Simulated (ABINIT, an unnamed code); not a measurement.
# Quasiparticle gap of CsBH4 (F-43m) in ABINIT, part 3 of 3

Wanted: ground state, empty states, screening and self-energy for CsBH4 (F-43m).

ABINIT 10.8.3.22 (patched build); LDA and many-body steps on it, plane waves. Known limits of the many-body steps: not at the basis limit; no spin-orbit coupling; coarse k mesh.

So far. Step 4 (Empty states on the mesh, 2×2×2 mesh, 60 bands): On this mesh the gap is 5.297 eV. Step 5 (Screening, 2×2×2 mesh, 56 bands, screening to 98 eV): Local fields lower ε∞ by 14 %. On a Γ-centred mesh this coarse the value itself is usually too large, while a short band sum pulls it down.

### Step 6. Self-energy, 2×2×2 mesh, 56 bands, screening to 98 eV

The self-energy is evaluated for the states that the input lists, and the levels follow from it, in one-shot runs by the linearised quasiparticle equation.

This step: G0W0 on LDA, plane waves, norm-conserving pseudopotentials.

Input file run.abi:

```
acell 3*1.0 Angstrom
rprim 
  0.000000000000 3.665985860000 3.665985860000
  3.665985860000 0.000000000000 3.665985860000
  3.665985860000 3.665985860000 0.000000000000
ntypat 3
znucl 55 5 1
natom 6
typat 1 2 3 3 3 3
xred 
  0.000000000000 0.000000000000 0.000000000000
  0.500000000000 0.500000000000 0.500000000000
  0.596621622500 0.596621622500 0.596621622500
  0.210135132500 0.596621622500 0.596621622500
  0.596621622500 0.596621622500 0.210135132500
  0.596621622500 0.210135132500 0.596621622500
pp_dirpath "pseudos"
pseudos "Cs.upf, B.upf, H.upf"
ecut 34
ngkpt 2 2 2
nshiftk 1
shiftk 0 0 0
kptopt 1
chksymbreak 0
istwfk *1
occopt 1
irdwfk 1
optdriver 4
nband 56
gwcalctyp 0
ecutsigx 34
symsigma 1
nkptgw 2
kptgw 
  0.5000000000 0.5000000000 0.0000000000
  0.0000000000 0.0000000000 0.0000000000
bdgw 
  7 10
  6 12
ecuteps 3.6
irdscr 1
ppmodel 1
indata_prefix "in"
outdata_prefix "out"
tmpdata_prefix "tmp"
```

Launch:

```sh
$ abinit run.abi > log
```

Numbers of over 12 decimals in the logs are rounded to 6 here.

The program printed:

```text
.Version 10.8.3.22 of ABINIT. v10.8.2 released Aug 2026.

 Symmetries : space group F-4 3 m (#216); Bravais cF (face-center cubic)
[... echo of the input left out ...]
== DATASET  1 ==================================================================
-   mpi_nproc: 1, omp_nthreads: -1 (-1 if OMP is not activated)

--- !DatasetInfo
iteration_state: {dtset: 1, }
dimensions: {natom: 6, nkpt: 3, mband: 56, nsppol: 1, nspinor: 1, nspden: 1, mpw: 6346, }
cutoff_energies: {ecut:  34.0, pawecutdg:  -1.0, }
electrons: {nelect:   1.60000000E+01, charge:   0.00000000E+00, occopt:   1.00000000E+00, tsmear:   1.00000000E-02, }

 SIGMA: Calculation of the GW corrections

 Based on a program developped by R.W. Godby, V. Olevano, G. Onida, and L. Reining.
 Incorporated in ABINIT by V. Olevano, G.-M. Rignanese, and M. Torrent.
.Using double precision arithmetic ; gwpc =  8

[... cell and pseudopotentials left out ...]
--------------------------------------------------------------------------------

 ==== K-mesh for the wavefunctions ====
 Number of points in the irreducible wedge :     3
[... list of points left out ...]
 Together with 24 symmetry operations and time-reversal symmetry
 yields     8 points in the full Brillouin Zone.

 ==== Q-mesh for screening function ====
 Number of points in the irreducible wedge :     3
[... list of points left out ...]
 Together with 24 symmetry operations and time-reversal symmetry
 yields     8 points in the full Brillouin Zone.

 vcoul_init : cutoff-mode = AUXILIARY_FUNCTION
 q-points for optical limit:   1
     1)      0.000010    0.000020    0.000030
 setmesh: FFT mesh size selected  =    54x   54x   54
          total number of points  =       157464

 Number of electrons calculated from density =   16.0000; Expected =   16.0000
 average of density, n =  0.024061
 r_s =    2.1488
 omega_plasma =   14.9629 [eV]

 === KS Band Gaps ===
  >>>> For spin  1
   Minimum direct gap =   5.2971 [eV], located at k-point      :   0.5000  0.5000  0.0000
   Fundamental gap    =   5.2971 [eV], Top of valence bands at :   0.5000  0.5000  0.0000
                                       Bottom of conduction at :   0.5000  0.5000  0.0000
 SIGMA fundamental parameters:
 PLASMON POLE MODEL  1
 number of plane-waves for SigmaX                 6231
 number of plane-waves for SigmaC and W            229
 number of plane-waves for wavefunctions          6231
 number of bands                                    56
 number of independent spin polarizations            1
 number of spinorial components                      1
 number of k-points in IBZ                           3
 number of q-points in IBZ                           3
 number of symmetry operations                      24
 number of k-points in BZ                            8
 number of q-points in BZ                            8
 number of frequencies for dSigma/dE                 9
 frequency step for dSigma/dE [eV]                0.25
 number of omega for Sigma on real axis              0
 max omega for Sigma on real axis  [eV]           0.00
 zcut for avoiding poles [eV]                     0.10

 EPSILON^-1 parameters (SCR file):
 dimension of the eps^-1 matrix on file            229
 dimension of the eps^-1 matrix used               229
 number of plane-waves for wavefunctions          6231
 number of bands                                    56
 number of q-points in IBZ                           3
 number of frequencies                               2
 number of real frequencies                          1
 number of imag frequencies                          1

 matrix elements of self-energy operator (all in [eV])

 Perturbative Calculation

--- !SelfEnergy_ee
iteration_state: {dtset: 1, }
kpoint     : [   0.500,    0.500,    0.000, ]
spin       : 1
KS_gap     :    5.297
QP_gap     :    7.966
Delta_QP_KS:    2.669
data: !SigmaeeData |
     Band     E0 <VxcDFT>   SigX SigC(E0)      Z dSigC/dE  Sig(E)    E-E0       E
        7  -1.916 -12.132 -15.856   2.294   0.812  -0.231 -13.293  -1.161  -3.077
        8  -1.916 -12.132 -15.856   2.294   0.812  -0.231 -13.293  -1.161  -3.077
        9   3.381  -6.841  -2.774  -2.336   0.871  -0.148  -5.333   1.508   4.889
       10   5.981  -7.806  -3.071  -2.633   0.863  -0.159  -5.993   1.813   7.793

--- !SelfEnergy_ee
iteration_state: {dtset: 1, }
kpoint     : [   0.000,    0.000,    0.000, ]
spin       : 1
KS_gap     :    5.702
QP_gap     :    8.447
Delta_QP_KS:    2.745
data: !SigmaeeData |
     Band     E0 <VxcDFT>   SigX SigC(E0)      Z dSigC/dE  Sig(E)    E-E0       E
        6  -1.942 -12.060 -15.855   2.342   0.811  -0.234 -13.238  -1.178  -3.121
        7  -1.942 -12.060 -15.855   2.342   0.811  -0.234 -13.238  -1.178  -3.121
        8  -1.942 -12.060 -15.855   2.342   0.811  -0.234 -13.238  -1.178  -3.121
        9   3.759  -7.386  -3.113  -2.458   0.863  -0.158  -5.819   1.567   5.326
       10   4.778  -7.622  -3.174  -2.434   0.866  -0.155  -5.877   1.745   6.523
       11   4.778  -7.622  -3.174  -2.434   0.866  -0.155  -5.877   1.745   6.523
       12   4.778  -7.622  -3.174  -2.434   0.866  -0.155  -5.877   1.745   6.523

== END DATASET(S) ==============================================================
================================================================================

 -outvars: echo values of variables after computation  --------
           etotal      0.0000000000E+00
            nband          56
             nkpt           3
          spgroup         216
 [... the other variables as echoed above ...]

 Calculation completed.
```

Numbers from this step:

- G0W0 gap on the points computed: 7.966 eV
- starting gap on the mesh: 5.297 eV
- k of the valence top: 0.5, 0.5, 0
- k of the conduction bottom: 0.5, 0.5, 0
- Z at the valence top: 0.812
- Z at the conduction bottom: 0.871
- least direct G0W0 gap on the computed points: 7.966 eV

The gap on the mesh goes from 5.30 eV to 7.97 eV, a correction of +2.67 eV.

Limits: finite bands, cutoff and mesh; no spin-orbit coupling; coarse k mesh. v1 is the top filled band, c1 the lowest empty one. The levels before and after the correction (eV, zero at the valence-band top of each column):

```
           conduction bottom  valence top
Kohn-Sham               5.30         0.00
     G0W0               7.97         0.00
```

```
                       level  energy (eV)
Kohn-Sham  (0.5 0.5 0) v2-v1        0.000
Kohn-Sham     (0.5 0.5 0) c1        5.297
Kohn-Sham     (0.5 0.5 0) c2        7.897
     G0W0  (0.5 0.5 0) v2-v1        0.000
     G0W0     (0.5 0.5 0) c1        7.966
     G0W0     (0.5 0.5 0) c2       10.870
```

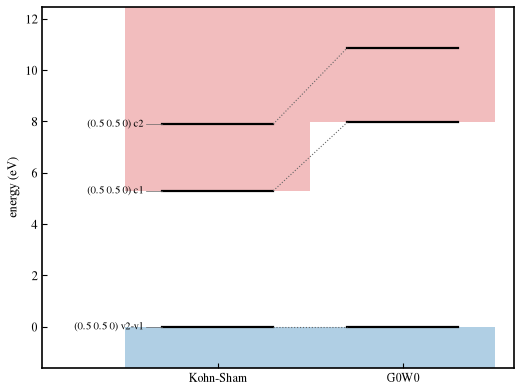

Levels before and after the correction. Shaded: valence and conduction bands.

### Step 8. Summary of results

```yaml
lda_gap: 5.30 eV, direct
g0w0_gap_on_the_mesh: 7.97 eV
gw_settings: 2×2×2 mesh, 56 bands, screening to 98 eV, Godby-Needs plasmon pole
known_limits: not at the basis limit; no spin-orbit coupling; coarse k mesh
```

G0W0 moves the gap on the mesh from 5.30 eV to 7.97 eV (+2.67 eV), with Z of 0.81 and 0.87 at the edges. Local fields lower the RPA ε∞ on this mesh from 2.74 to 2.35; a Γ-centred mesh this coarse tends to raise both, most where the direct gap is narrow, while a short band sum lowers them. Only 2 of the mesh's irreducible points were corrected, so a valley elsewhere could overtake. The dearest step here is «bands along the symmetry lines». Bands and cutoff are finite, so the gap is not at the basis limit. The miss can reach some tenths of an eV and take either sign; the mesh is an error of its own. In the G0W0 run levels were corrected at 2 k points alone, so a gap called «on the mesh» is the least over those, and an edge elsewhere would be missed. The 2×2×2 mesh is coarse for this cell, which bears on the long-range parts of exchange and screening. The many-body steps are scalar-relativistic: spin-orbit coupling is not in them.

[Paths, hosts, dates, memory and timing lines, banners, echoed tables and standing remarks are left out of the program output.]

[Logs are printed without paths, hosts, clocks, repeated set-up lines and the standing remarks that a program may print on its own settings, such as how far it seeks lower states.]

[Runs of the session that timed out or met a known fault of the program may be left out.]

[Hosts, paths, dates, database ids (printed as entryN), source tags and the programs' standing remarks are cut or masked in the printed files.]

[G0W0 gaps are taken among the corrected bands and points alone; a level outside them can change the order at an edge.]

[Where the unnamed code stands beside ABINIT at settings called matched, ABINIT's density can come from a denser mesh and the files from another edition; pairs whose starting gaps differed by over 0.03 eV were left out, so agreement reads better than it is.]
